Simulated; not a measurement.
## Single-point calculation of CH4CdO (charge +1)

- system: CH4CdO (CdMe(OH)), charge +1, multiplicity 2
- method: UKS PBE0-D4/def2-TZVP

The geometry comes from this level: r2SCAN-D4/def2-TZVP.

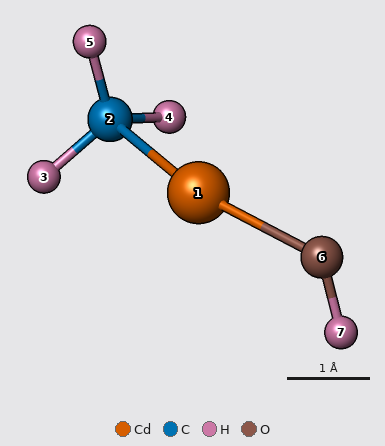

Figure 1. The structure as given in the input (ball-and-stick view, seen at a tilt; atoms are numbered from 1 in the order of the input). Sticks mark near contacts.

Input:
```yaml
crystal:
  periodic: [false, false, false]
  atoms:
    - {symbol: Cd, position_ang: [0.038596, 0.363749, -0.709916]}
    - {symbol: C, position_ang: [0.005853, 0.077565, 1.461401]}
    - {symbol: H, position_ang: [1.070228, 0.081272, 1.687372]}
    - {symbol: H, position_ang: [-0.506209, -0.871011, 1.591622]}
    - {symbol: H, position_ang: [-0.555311, 0.966121, 1.748561]}
    - {symbol: O, position_ang: [-0.303919, 0.019358, -2.661718]}
    - {symbol: H, position_ang: [0.250764, -0.637044, -3.117322]}
basis:
  gaussian: {orbitals: def2-TZVP, initial_orbitals: start.molden}
total_charge: 1
magnetization: {spin_polarized: true, initial_magnetization: 1}
hamiltonian: {xc: pbe0, dispersion: d4}
scf: {omitted_lower_state_checks: [starts]}
output: {orbitals: {seedname: orbitals}}
```

Command:
```bash
dft run in.yaml --threads 4 --pin off --events-out ev --progress --plain --max-ram 3916MiB
```

Log:
```
Functional definition: PBE0
  name "PBE0"
  cite "Adamo & Barone, J. Chem. Phys. 110, 6158 (1999) doi:10.1063/1.478522"
  cite "Perdew, Burke & Ernzerhof, Phys. Rev. Lett. 77, 3865 (1996) doi:10.1103/PhysRevLett.77.3865"
  parent pbe
  parameter a = 0.25
  parameter kappa = 0.804
  parameter beta = 0.06672455060314922
  exchange = (1 - a)*pbe_x(kappa = kappa, mu = beta*pi^2/3) + a*exact_x
  correlation = pbe_c(beta = beta)
these checks for a lower state are left out or cut short: starts
927 factors; their error is unknown
mean field evaluation 1: about -7702.2868 eV, gradient 3.3e0 eV
mean field evaluation 2: about -7702.3283 eV, gradient 7.3e-2 eV
mean field evaluation 4: about -7702.3994 eV, gradient 1.6e-2 eV
mean field evaluation 8: about -7702.3994 eV, gradient 7.0e-5 eV
mean field -7702.39941570 eV, -283.0579576530 hartree, gradient 2.1e-5 eV, S^2 0.784678; 0 other end points of the search recorded, 0 dependent functions left out
reference -7702.39944663 eV, -283.0579587899 hartree; 19, 18 occupied and 107, 108 virtual orbitals, 927 factors
Total energy: -7702.46305808 eV, -283.0602964673 hartree
Checks for a lower state left out: starts
```

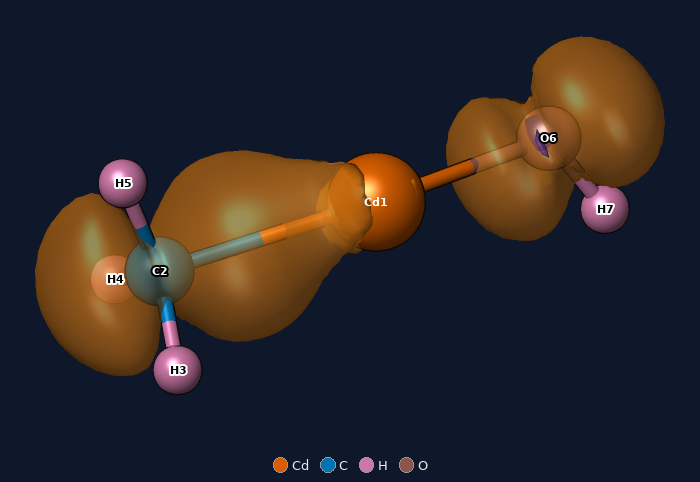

Figure 2. Isosurfaces of the spin density (α minus β) at +0.03 (orange) and −0.03 e/Å³ (purple), seen at a tilt. The unpaired spin (1 electron) lies mostly on O6 (about 0.5) and C2 (about 0.4), in electrons by Hirshfeld's partition.

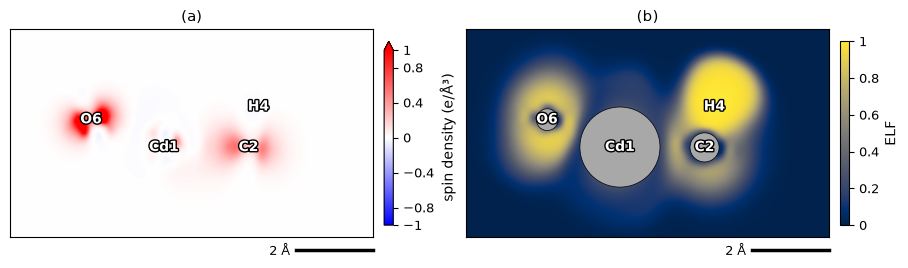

Figure 3. (a) spin density (α minus β); (b) electron localisation function on the plane of atoms C2, Cd1 and O6. Grey discs, where drawn, cover atomic cores. The section cuts through Cd, C, H and O sites. Cd–O (2.01 Å): the ELF peaks at about 0.85 in the valence shell of O, 0.6 Å from its nucleus, and drops to about 0.15 between the two atoms. C–Cd (2.19 Å): the ELF peaks at about 0.75 in the valence shell of C, 0.7 Å from its nucleus, and is about 0.25 at the midpoint. The unpaired spin (1 electron) lies mostly on O6 (about 0.5) and C2 (about 0.4), in electrons by Hirshfeld's partition.

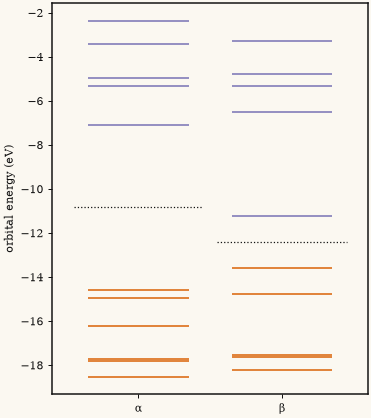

Figure 4. Orbital energies near the frontier for α and β spins; the dotted line parts filled from empty levels, and levels within 0.02 eV of each other stand side by side. α: highest filled −14.58 eV, lowest empty −7.10 eV, 7.48 eV apart; β: highest filled −13.58 eV, lowest empty −11.24 eV, 2.34 eV apart.

Results in brief:

```csv
quantity,value
outcome,converged
total energy,−7702.4631 eV
mean-field energy,−7702.3994 eV
dispersion energy,−0.0636 eV
⟨S²⟩,0.785
SCF solution under orbital rotations,stable
HOMO (either spin),−13.58 eV
LUMO (either spin),−11.24 eV
hardware,"4 threads of AMD EPYC, 31 GiB of memory available, shared host"
wall time,2.5 s (CPU time 9.1 s)
peak memory,0.28 GiB
```
